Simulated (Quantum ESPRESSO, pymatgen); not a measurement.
# Which functional gets the lattice constants of HgSe right?

HgSe in the cubic space group F4̄3m, with a = 6.072 Å, as measured (Inorganic Materials 25, 198 (1989)). The cell and the atoms were relaxed at zero pressure with seven functionals in Quantum ESPRESSO.

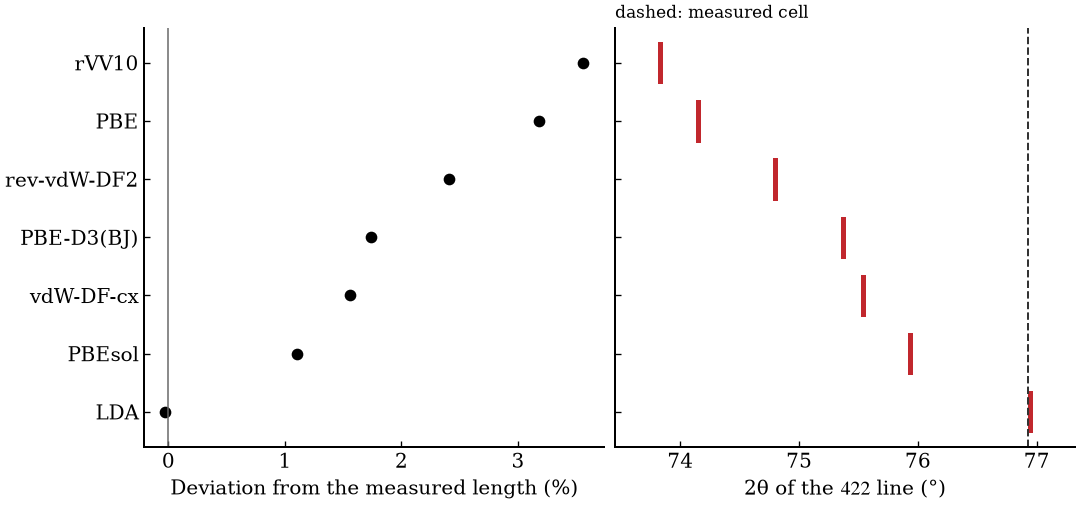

The volume deviates by −0.1 % with LDA, the smallest cell, to +11.1 % with rVV10, the largest. LDA, PBEsol and PBE follow in their usual order: LDA binds most strongly, PBE least. The dispersion correction in PBE-D3(BJ) makes the cell's volume 4.1 % smaller than with PBE alone. In a powder pattern that matters: with Cu Kα radiation (1.5418 Å) the (422) line stands at 76.92° for the measured cell and between 73.83° and 76.95° for the computed ones, a smaller cell giving the larger angle. The computed cells leave out thermal expansion and zero-point motion, which usually make a real cell slightly larger; the temperature of the measurement isn't recorded.

| functional | a (Å) | volume (%) |
| --- | --- | --- |
| measured | 6.072 |  |
| LDA | 6.070 | −0.1 |
| PBEsol | 6.139 | +3.3 |
| vdW-DF-cx | 6.166 | +4.7 |
| PBE-D3(BJ) | 6.178 | +5.3 |
| rev-vdW-DF2 | 6.218 | +7.4 |
| PBE | 6.265 | +9.8 |
| rVV10 | 6.288 | +11.1 |

What the underlying runs cost (HgSe), on shared hosts:

| program | run | level | atoms | k-mesh | cutoff | hardware | wall time |
| --- | --- | --- | --- | --- | --- | --- | --- |
| pymatgen | X-ray powder pattern | – | – | – | – | 4 threads of Arm Neoverse V2 | 2.7 s |
| Quantum ESPRESSO's pw.x | cell relaxation | PBE | 2 | 8×8×8 | 544.2 eV | 4 MPI ranks of Arm Neoverse V2 | 22 s |
| Quantum ESPRESSO's pw.x | cell relaxation | PBEsol | 2 | 8×8×8 | 544.2 eV | 4 MPI ranks of Arm Neoverse V2 | 19 s |
| Quantum ESPRESSO's pw.x | cell relaxation | LDA | 2 | 8×8×8 | 544.2 eV | 4 MPI ranks of Arm Neoverse V2 | 12 s |
| Quantum ESPRESSO's pw.x | cell relaxation | PBE-D3(BJ) | 2 | 8×8×8 | 544.2 eV | 4 MPI ranks of Arm Neoverse V2 | 19 s |
| Quantum ESPRESSO's pw.x | cell relaxation | vdW-DF-cx | 2 | 8×8×8 | 544.2 eV | 4 MPI ranks of Arm Neoverse V2 | 40 s |
| Quantum ESPRESSO's pw.x | cell relaxation | rVV10 | 2 | 8×8×8 | 544.2 eV | 4 MPI ranks of Arm Neoverse V2 | 29 s |
| Quantum ESPRESSO's pw.x | cell relaxation | rev-vdW-DF2 | 2 | 8×8×8 | 544.2 eV | 4 MPI ranks of Arm Neoverse V2 | 41 s |

[This study's Quantum ESPRESSO runs used version 7.5.]
